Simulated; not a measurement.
## MgAg$_{2}$Hg$_{2}$O$_{4}$: an electron-density study

Space group P1. The cell comes from a database of computed structures, not from a measurement.

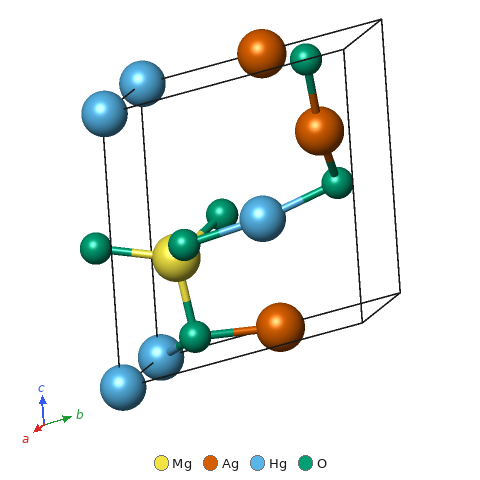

The conventional cell.

Input

```
crystal:
  lattice:
    - [3.5792270752, 0.0, 0.0]
    - [1.1439212292, 6.736645306, 0.0]
    - [1.7550281585, 2.3547520808, 6.7505673003]
  atoms:
    - { symbol: Mg, position: [0.17353445, 0.12841462, 0.35648299] }
    - { symbol: Ag, position: [0.55519623, 0.80723737, 0.69874166] }
    - { symbol: Ag, position: [0.01500745, 0.50612155, 0.99423964] }
    - { symbol: Hg, position: [0.4451735, 0.53415615, 0.43146779] }
    - { symbol: Hg, position: [0.99049463, 0.00861499, 0.00077528] }
    - { symbol: O, position: [0.29156502, 0.20220752, 0.0629998] }
    - { symbol: O, position: [0.68150429, 0.79204207, 0.97760011] }
    - { symbol: O, position: [0.24489628, 0.81554076, 0.47294339] }
    - { symbol: O, position: [0.60262817, 0.23344296, 0.42538335] }
basis:
  ecutwfc: 420
  fft_grid_basis: typed
kpoints:
  mp_grid: { grid: [8, 4, 4] }
hamiltonian:
  xc: pbe
scf:
  occupations: { method: gaussian, width: 0.05 }
output:
  forces: true
  stress: true
  eigenvalues: true
  bader: true
  write_density: true
  volumetric_format: npy
  elf: true
```

Launched as:

```sh
dft run input.yaml --threads 2 --pin off --max-ram 4096MiB --backend cpu --events-out ev --progress --plain --runs-dir out
```

The picture shows the conventional cell (a = 3.58 Å, b = 6.83 Å, c = 7.36 Å, α = 69.19°, β = 76.21°, γ = 80.36°).

Theory: DFT PBE, scalar-relativistic, plane waves, PAW.

Core electrons are frozen (PAW), so the maps are meaningful between the atoms, not at the nuclei.

### 1. Bonding charge

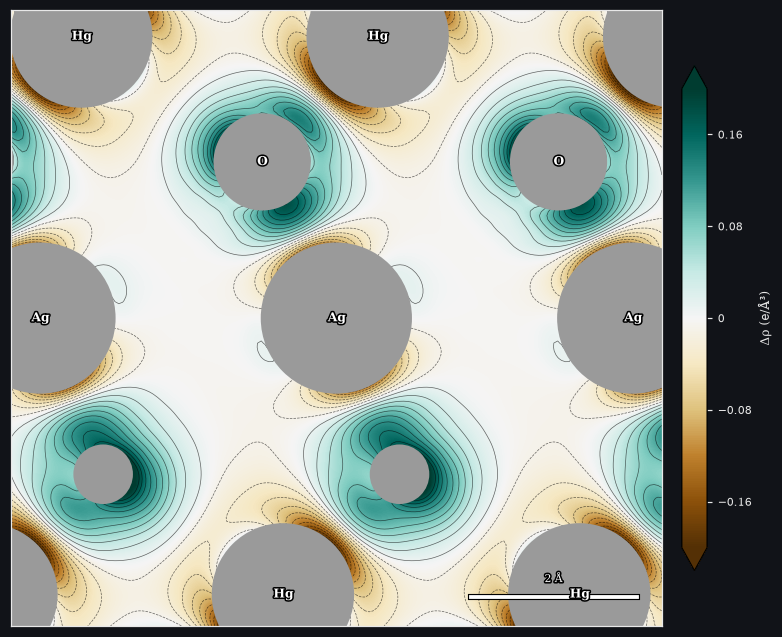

Deformation density (self-consistent density less superposed neutral spherical atoms): a map on the (001) plane of the conventional cell, with grey discs over the atomic cores. Cores are masked to 0.9 Å (Mg), 0.9 Å (Ag), 0.9 Å (Hg) and 0.6 Å (O).

**Describe the bonding charge.**

Mg–O (1.99 Å): Δρ is +0.1 e/Å³ at the midpoint (close to a masked core, so read it with care) (this contact isn't in the plane drawn).
Hg–O (2.04 Å): Δρ is −0.03 e/Å³ at the midpoint (close to a masked core, so read it with care).
Ag–O (2.09 Å): Δρ is −0.012 e/Å³ at the midpoint (close to a masked core, so read it with care).
Ag–Ag (2.97 Å): Δρ is +0.02 e/Å³ at the midpoint (this contact isn't in the plane drawn).
Over the whole cell, outside the masked cores, the largest gain lies at the edge of the masked core of O, and the largest loss lies at the edge of the masked core of Hg.
In all about 0.24 e an atom is rearranged against the free atoms.
Bader charges: Mg +1.72, Ag +0.49, Hg +0.79 to +0.86 and O −1.26 to −0.92 e.

### 2. States by energy

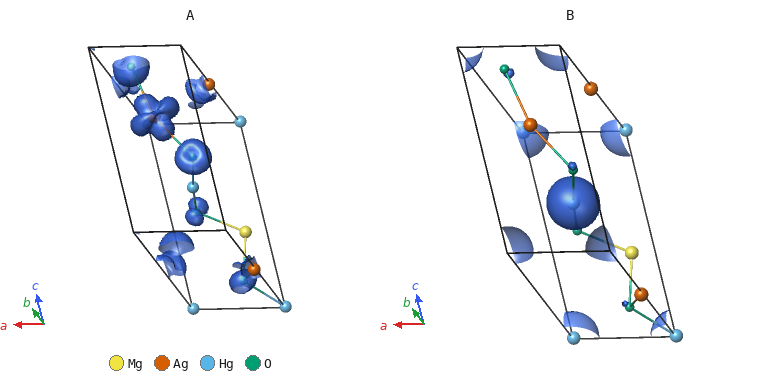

MgAg$_{2}$Hg$_{2}$O$_{4}$: densities of the states in two energy windows, as isosurfaces (each at a level of its own) in the conventional cell.

**The windows, about the valence-band maximum, are −7.7 to −5.4 eV and −0.6 to 0.0 eV. Which panel shows which?**

Panel A: −0.6 to 0.0 eV, the top of the valence band, mainly O 2p (50 %) and Ag 4d (40 %).
Panel B: −7.7 to −5.4 eV, a separate group of bands, mainly Hg 5d (85 %) and O 2p (10 %).
The characters are Löwdin shares on a minimal set of atomic orbitals.

### 3. Change of volume

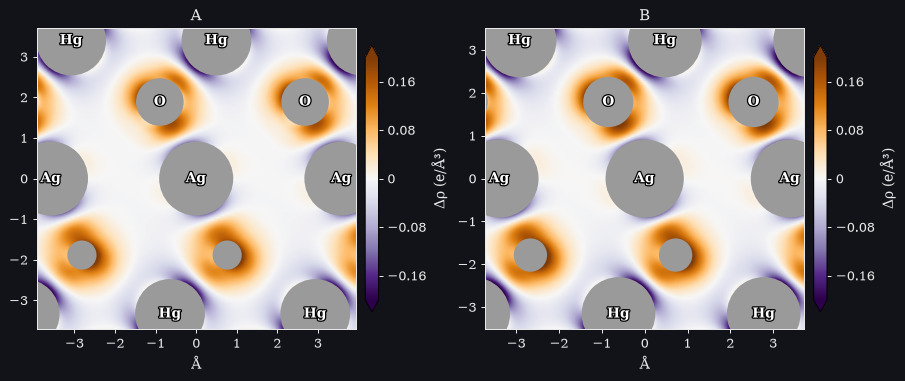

MgAg$_{2}$Hg$_{2}$O$_{4}$: deformation density on the (001) plane of the conventional cell at two volumes, with the same fractional coordinates and one colour scale. Grey discs cover the cores.

**Which panel is the larger cell, by how much, and what changes?**

A is the larger cell: B has 85 % of the volume of A.
- The pressure is −1 GPa in A and 18 GPa in B.
- Bader charges in A: Mg +1.72, Ag +0.49, Hg +0.79 to +0.86 and O −1.26 to −0.92 e; in B: Mg +1.71, Ag +0.50, Hg +0.83 to +0.91 and O −1.27 to −0.95 e.
- The rearranged charge is 0.24 e an atom in A and 0.23 e in B.
- The scaled cell isn't relaxed: forces reach 1.2 eV/Å.

### 4. Doping

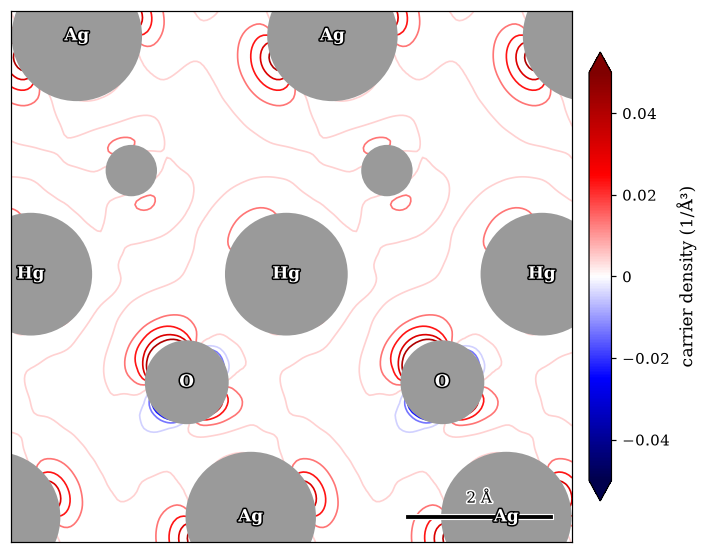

*Where the hole sits when 0.25 electron is taken from the 9-atom cell of the calculation (uniform compensating background, atoms fixed); the change of density for each carrier, counted positive where the carrier is: a map on the (001) plane of the conventional cell, with grey discs over the atomic cores. Cores are masked to 0.9 Å (Mg), 0.9 Å (Ag), 0.9 Å (Hg) and 0.6 Å (O).*

**Where does the doped charge go?**

Summed over atomic cells sized by the Bader volumes, the hole divides as Ag about 40 %, O about 35 %, Hg about 25 % and Mg little; the most favoured element is Ag, which fills 25 % of the volume.
Over the whole cell, outside the cores, it is densest at the edge of the masked core of O.
The counter-flow of charge adds up to under 0.1 e for each carrier.
These are shares of the net change, screening included; the states that take the carrier can be more concentrated.

### 5. Putting it together

Charge passes from Mg (Pauling electronegativity 1.31, the largest loss an atom) to O (3.44, the largest gain), the direction that the scale predicts; the Bader charges fall short of whole formal charges, as they usually do. The two pressures give a mean stiffness −ΔP/Δln V of about 113 GPa over this range, with the atoms held at their fractional positions.

Run times: 4 timed runs behind this (inputs of 9 atoms) needed 28 to 70 s of wall time each, on 2 threads of Arm Neoverse V2. The hosts were shared with other jobs. The program was a development build.
